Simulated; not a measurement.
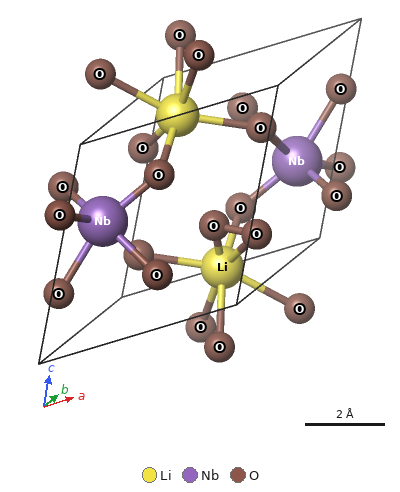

The structure (ball-and-stick view of the reduced cell, seen at an oblique angle; bonded neighbours outside the cell are drawn too).

Li2Nb2O7 (charge −2): single-point calculation

System: Li2Nb2O7 (defect cell, 11 atoms in the cell, total charge −2).
Method: DFT PBE, scalar-relativistic, plane waves, PAW, PAW set soft_1, no spin polarisation.

The structure derives from an entry of the Crystallography Open Database. Figures and captions count atoms from 1; the log counts them from 0 in places.

**Input file**
```yaml
crystal:
  lattice:
    - [2.6226451508, 1.5141848838, 4.8178547354]
    - [-2.6226451508, 1.5141848838, 4.8178547354]
    - [0.0, -3.0283697676, 4.8178547354]
  atoms:
    - { symbol: Li, position: [0.3570271759, 0.3570271759, 0.3570271759] }
    - { symbol: Li, position: [0.6429728241, 0.6429728241, 0.6429728241] }
    - { symbol: Nb, position: [0.1441762408, 0.1441762408, 0.1441762408] }
    - { symbol: Nb, position: [0.8558237592, 0.8558237592, 0.8558237592] }
    - { symbol: O, position: [0.5625415215, 0.9559794344, 0.2132539458] }
    - { symbol: O, position: [0.2132539458, 0.5625415215, 0.9559794344] }
    - { symbol: O, position: [0.9559794344, 0.2132539458, 0.5625415215] }
    - { symbol: O, position: [0.4374584785, 0.0440205656, 0.7867460542] }
    - { symbol: O, position: [0.7867460542, 0.4374584785, 0.0440205656] }
    - { symbol: O, position: [0.0440205656, 0.7867460542, 0.4374584785] }
    - { symbol: O, position: [-0.3713507195, 1.371374769, 0.3401034027] }
total_charge: -2
basis:
  ecutwfc: 420
kpoints:
  mp_grid: { grid: [6, 6, 6] }
hamiltonian:
  xc: pbe
  pseudopotentials: { kind: paw, paw: { folder: soft_1 } }
scf:
  occupations: { method: gaussian, width: 0.05 }
output:
  forces: true
  stress: true
  eigenvalues: true
  write_density: true
  write_potential: true
  elf: true
  volumetric_format: npy
```

Hardware: 4 threads of Intel Xeon (Granite Rapids), 32 GiB of memory available, shared host.

Run as:
```bash
dft run input.yaml --threads 4 --pin off --max-ram 8192MiB --backend cpu --events-out ev --progress --plain --runs-dir out
```

**Output**
```
Engine: dft, x86_64-unknown-linux-gnu
Pseudopotentials: kind: paw
Pseudopotential: Li, paw, valence charge 3, recommended cutoff 420 eV (normal), [file]
Pseudopotential: Nb, paw, valence charge 13, recommended cutoff 420 eV (normal), [file]
Pseudopotential: O, paw, valence charge 6, recommended cutoff 420 eV (normal), [file]
Functional definition: PBE
  parameter kappa = 0.804
  parameter beta = 0.06672455060314922
  exchange = pbe_x(kappa = kappa, mu = beta*pi^2/3)
  correlation = pbe_c(beta = beta)
Crystal: 11 atoms, lattice volume = 114.795 Å³
Basis set: ecut = 420 eV, 2237 PW (Γ), exchange–correlation on 80×80×80 points (8 copies of the dense FFT grid, shifted against one another)
Bands: 49, of which v1, the nominal top of the filled ones, is band 38 counted from 1 (37 counted from 0)
Symmetry: 1 space group operations
Space group: P1 (ITA 1), of the structure as read, at distance tolerance 4.9e-5 Å
k-points: 112 of 216 (time reversal used)
Non-local potential: Li, projectors of the file, l = 0: 3, l = 1: 2, l = 2: 1
Non-local potential: Nb, projectors of the file, l = 0: 3, l = 1: 2, l = 2: 2, l = 3: 1
Non-local potential: O, projectors of the file, l = 0: 2, l = 1: 2, l = 2: 1
PAW form: soft (Blöchl's): semilocal exchange-correlation on the pseudo side does not see the compensation charge
PAW one-centre angular grid: Li, 110 points (default); XC on 96 Gauss nodes
PAW one-centre angular grid: Nb, 590 points (default); XC on 64 Gauss nodes
PAW one-centre angular grid: O, 110 points (default); XC on 64 Gauss nodes
Initial density: superposition of atomic densities (chi_scale 0.1, normalization cell, long waves kept (reshape's long-wave potential 0.04 eV rms))
Initial wavefunctions: pseudopotential atomic-orbital guess
Functional: x = pbe(κ = 0.804, μ = 0.2195149727645171), c = pbe(β = 0.06672455060314922)
SCF iter   1: F=—  HF=-13469.971840 eV  |F-HF|=—  |Δ(HF+E_count)|=         —  Δρ=8.47e-2  dr2=9.35e0  ethr=3.10e-3  ⟨swp⟩=6.1  Hψ=22327  notcnv=0  defer=7
preconditioner: auto → Kerker (q_TF=auto, 2.547 Å⁻¹)  [metal: Δε(μ)=0.004 eV  Ē_g=12.876 eV  σ=0.050 eV  W_gap=0.05  n_scr=26 (ndim 8)  ℏωp=25.9 eV  f_vac=0.000  D(μ)=6.65/eV (n_scr^D=58)]
SCF iter   2: F=—  HF=-13468.678391 eV  |F-HF|=—  |Δ(HF+E_count)|=    1.29e0  Δρ=4.69e-2  dr2=3.30e0  ethr=3.10e-3  ⟨swp⟩=2.0  Hψ=10092  notcnv=0  defer=660
SCF iter   3: F=—  HF=-13468.016758 eV  |F-HF|=—  |Δ(HF+E_count)|=   6.62e-1  Δρ=9.29e-3  dr2=2.23e-1  ethr=3.10e-3  ⟨swp⟩=2.1  Hψ=8546  notcnv=0  defer=660
SCF iter   4: F=—  HF=-13467.964820 eV  |F-HF|=—  |Δ(HF+E_count)|=   5.19e-2  Δρ=3.61e-3  dr2=3.71e-2  ethr=2.93e-4  ⟨swp⟩=2.0  Hψ=6937  notcnv=0  defer=670
SCF iter   5: F=—  HF=-13467.956697 eV  |F-HF|=—  |Δ(HF+E_count)|=   8.12e-3  Δρ=1.39e-3  dr2=3.65e-3  ethr=4.88e-5  ⟨swp⟩=2.0  Hψ=7259  notcnv=0  defer=670
SCF iter   6: F=—  HF=-13467.956620 eV  |F-HF|=—  |Δ(HF+E_count)|=   7.78e-5  Δρ=5.24e-4  dr2=4.28e-4  ethr=4.80e-6  ⟨swp⟩=2.0  Hψ=7945  notcnv=0  defer=670
SCF iter   7: F=—  HF=-13467.956660 eV  |F-HF|=—  |Δ(HF+E_count)|=   4.06e-5  Δρ=1.69e-4  dr2=5.50e-5  ethr=5.63e-7  ⟨swp⟩=2.0  Hψ=7965  notcnv=0  defer=670
SCF iter   8: F=—  HF=-13467.956672 eV  |F-HF|=—  |Δ(HF+E_count)|=   1.16e-5  Δρ=5.07e-5  dr2=4.85e-6  ethr=7.23e-8  ⟨swp⟩=2.0  Hψ=7180  notcnv=0  defer=670
SCF iter   9: F=—  HF=-13467.956673 eV  |F-HF|=—  |Δ(HF+E_count)|=   6.12e-7  Δρ=1.72e-5  dr2=5.58e-7  ethr=6.38e-9  ⟨swp⟩=2.0  Hψ=7955  notcnv=0  defer=670
SCF iter  10: F=-13467.956673 eV  HF=-13467.956673 eV  |F-HF|=1.30e-8  |Δ(HF+E_count)|=   7.92e-8  Δρ=7.02e-6  dr2=8.06e-8  ethr=1.32e-10  ⟨swp⟩=16.5  Hψ=41101  notcnv=0
SCF 1 converged in 10 iterations: F = -13467.956673 eV  dr2 = 8.06e-8
  greatest PAW one-centre occupation: 1.000 electrons in one spin orbital (limit 2), on the Li atom at site 0 (counted from 0), in its partial waves of l = 0
```

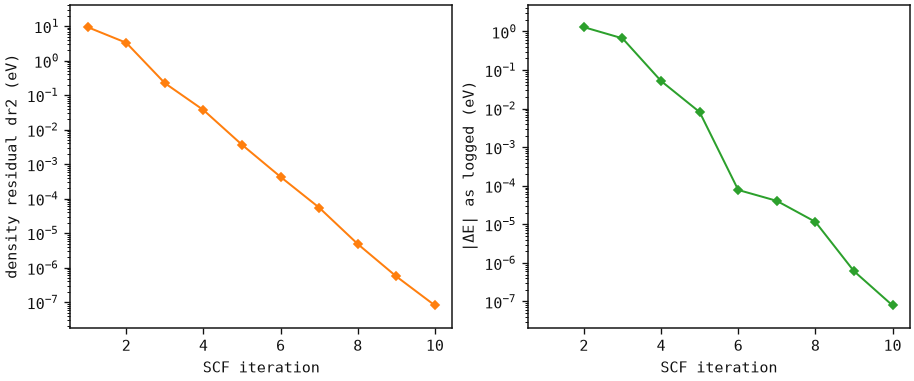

Convergence of the self-consistent field: density residual dr2 and size of the energy change against the SCF iteration. The residual falls at every step.

```
SCF converged after 10 iterations
Free energy (F): -13467.956673 eV
Harris-Foulkes:  -13467.956673 eV  (|F-HF|=1.30e-8)
Internal energy: -13467.947319 eV  (E = F + TS)
E sigma→0 (E₀):  -13467.951996 eV
Entropy (-TS):   -0.009354 eV (-0.850 meV/atom)
Fermi energy:    11.707431 eV
--- Per-component energies (eV) ---
  E_band       = -504.079679
  E_kinetic    = 2018.215721
  E_local      = -4984.891068  (includes V_loc(G=0)·N_el)
  E_nonlocal   = 523.349931
  E_hartree    = 1807.650921
  E_xc         = -874.863366
  E_vxc        = -1095.754086  (∫ρ·V_xc dr)
  E_paw        = -7356.797522  (= ΣΔE_a)
  E_vpaw       = -580.308081  (= ΣTr[D̂ρ^β])
  E_aug_tail   = 0.006058  (compensation charges beyond the density's cutoff)
  E_ewald      = -4600.617995
  E_smearing   = -0.009354  (= −TS)
  E_closure    = 0.000000  (closes the sum)
  E_deformation_potential = -34.114195  (in the stress; not in F)
  Σ components = -13467.956673   (vs F -13467.956673, Δ=0.00e0)
--- Forces (eV/Å), atoms counted from 1 ---
  atom   1  Li    -1.79082031    -1.68861312    -3.31019573
  atom   2  Li    -0.12302849     0.19466750    -0.12045746
  atom   3  Nb     2.05478035    -1.01810234     3.22889856
  atom   4  Nb    -0.38373119     1.05860270    -0.37403830
  atom   5  O     -0.39121879    -1.39800169     1.00845401
  atom   6  O      1.70568687     0.75263997     1.46929645
  atom   7  O     -0.01996894     0.53377211     2.62349765
  atom   8  O      0.44397383    -0.52684197    -1.16448427
  atom   9  O     -2.61231501     7.38701877    -5.01295138
  atom  10  O      1.01804662    -1.80749176    -1.45402596
  atom  11  O      0.09854277    -3.48780960     3.10596518
  max |Σ_I F_I| component: 1.59e-4 eV/Å
--- Stress (GPa, compression-positive) ---
       12.502835      -1.034884       8.515808
       -1.034859      21.821035       0.459234
        8.515819       0.459196       8.292761
  P = ⅓ Tr σ = 14.2055 GPa (142.055 kbar)
--- Band table (eV; the first three rows and the last of 112) ---
  k-point 0: bands = ["-45.7072", "-45.6216", "-36.8243", "-35.7676", "-22.5861", "-22.4222", "-22.0614", "-21.9235", "-21.8808", "-21.7019", "-15.7816", "-9.4836", "-8.7338", "-8.4883", "-8.2541", "-8.1805", "-6.2907", "1.0231", "1.2220", "1.3468", "3.5038", "3.7952", "3.9948", "4.0465", "4.2088", "4.6035", "4.8040", "5.2820", "5.4898", "5.9468", "6.1932", "6.3879", "6.5560", "6.6883", "6.8692", "8.1680", "8.3034", "11.6854", "12.0314", "12.3240", "12.3999", "12.4895", "12.7300", "14.1106", "15.3217", "15.5582", "15.8304", "16.2166", "16.4680"]
  k-point 1: bands = ["-45.7023", "-45.6266", "-36.8243", "-35.7676", "-22.5969", "-22.4049", "-22.0589", "-21.9525", "-21.8635", "-21.7020", "-15.7740", "-9.4277", "-8.7567", "-8.5454", "-8.2733", "-8.1443", "-6.2778", "0.9925", "1.2435", "1.3512", "3.3842", "3.7277", "3.8098", "4.2105", "4.3772", "4.6408", "4.7730", "5.0390", "5.8310", "5.9957", "6.0428", "6.4075", "6.4687", "6.7219", "6.8940", "8.1815", "8.3214", "11.5765", "11.8931", "12.3090", "12.4608", "12.5990", "12.8092", "14.1767", "15.1357", "15.6353", "15.8722", "16.1635", "16.5637"]
  k-point 2: bands = ["-45.6898", "-45.6393", "-36.8243", "-35.7676", "-22.6178", "-22.3616", "-22.0708", "-22.0006", "-21.8195", "-21.7141", "-15.7597", "-9.2656", "-8.7846", "-8.6158", "-8.4339", "-8.0915", "-6.2149", "0.9299", "1.2514", "1.3639", "3.2996", "3.5256", "3.7234", "4.0861", "4.5743", "4.7103", "4.9761", "5.0979", "5.6220", "5.9550", "6.1894", "6.4606", "6.5071", "6.7337", "6.7813", "8.1510", "8.4378", "11.4646", "11.6803", "12.2589", "12.4454", "12.7939", "12.9559", "14.2305", "14.9550", "15.5583", "15.8844", "16.2642", "16.8815"]
  k-point 111: bands = ["-45.7069", "-45.6219", "-36.8243", "-35.7676", "-22.5884", "-22.4241", "-22.0617", "-21.9247", "-21.8880", "-21.6929", "-15.7758", "-9.3236", "-8.7376", "-8.5264", "-8.3896", "-8.1814", "-6.2780", "1.0293", "1.2996", "1.4792", "3.6108", "3.7593", "3.8542", "4.1975", "4.3254", "4.6241", "4.7774", "5.0752", "5.1407", "5.6811", "6.1296", "6.2461", "6.4880", "6.6703", "6.8574", "8.1744", "8.4534", "11.7271", "12.0822", "12.3322", "12.4935", "12.5733", "12.7954", "15.1912", "15.5181", "15.5927", "15.7394", "16.0343", "16.6048"]
```

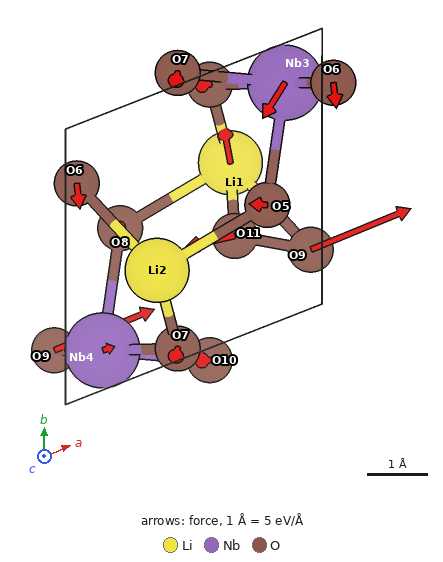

Forces on the atoms as red arrows (ball-and-stick view of the reduced cell, along the c axis; atoms are numbered from 1 in the order of the input); the smallest are left out. The largest act on O9 (9.30 eV/Å); O11 (4.67 eV/Å); Li1 (4.13 eV/Å); Nb3 (3.96 eV/Å). The geometry is not a stationary point of this energy.

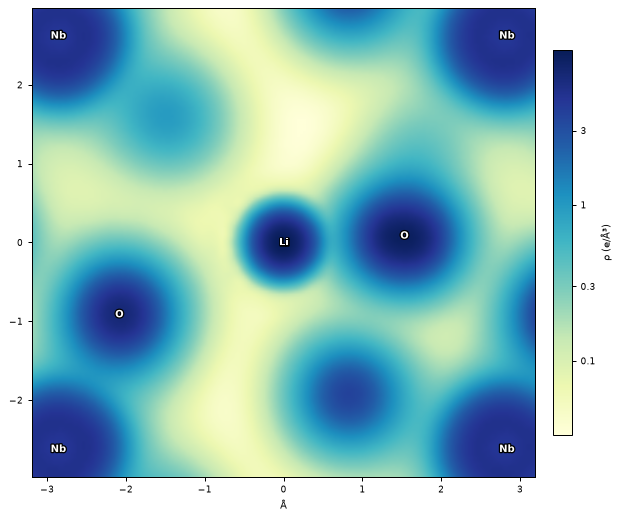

Valence electron density on the (011) plane of the calculation cell. Atoms in the plane: Li, Nb and O. Li–O (1.54 Å): the density is about 1 e/Å³ at the midpoint. Nb–O (1.89 Å): ρ at the midpoint is about 1.1 e/Å³. Away from the nuclei the density in this plane falls to 0.03 e/Å³ at its lowest. The fields are those of the smooth PAW valence density.

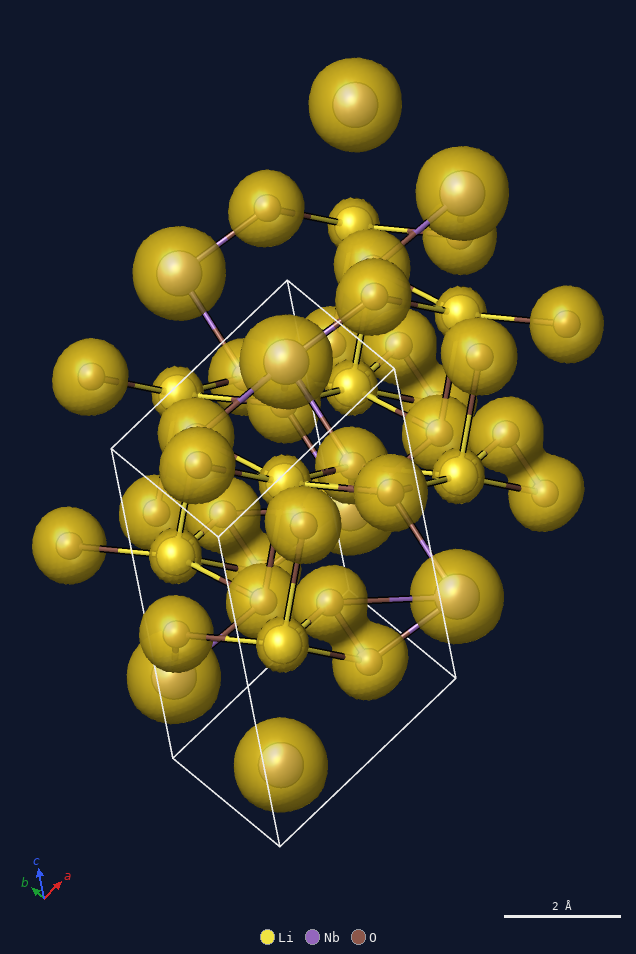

Isosurface of the valence electron density at 1.5 e/Å³ (yellow), seen slightly off an axis. Sticks mark near contacts. The outline is the calculation cell. At this value the density breaks into separate islands; it holds about 60 % of the electrons treated as valence (semicore included). It is pinched off along the Li–O (1.54 Å), Nb–O (1.89 Å) and Nb–O (2.15 Å) contacts. On the grid the lowest density along these lines, outside the cores, is 2.7 e/Å³ (O–O, 1.31 Å), 0.84 e/Å³ (Li–O, 1.54 Å), 1.1 e/Å³ (Nb–O, 1.89 Å) and 0.58 e/Å³ (Nb–O, 2.15 Å).

**Results in brief**

| quantity | value |
| --- | --- |
| outcome | converged |
| electrons treated | 76 |
| free energy | −13467.9567 eV |
| Fermi energy | 11.707 eV |
| gap on the k-point mesh | none (metallic) |
| pressure | 14.21 GPa |
| largest force (length of the vector) | 9.302 eV/Å |
| wall time | 10 s (CPU time 39 s) |
| peak memory | 0.79 GiB |
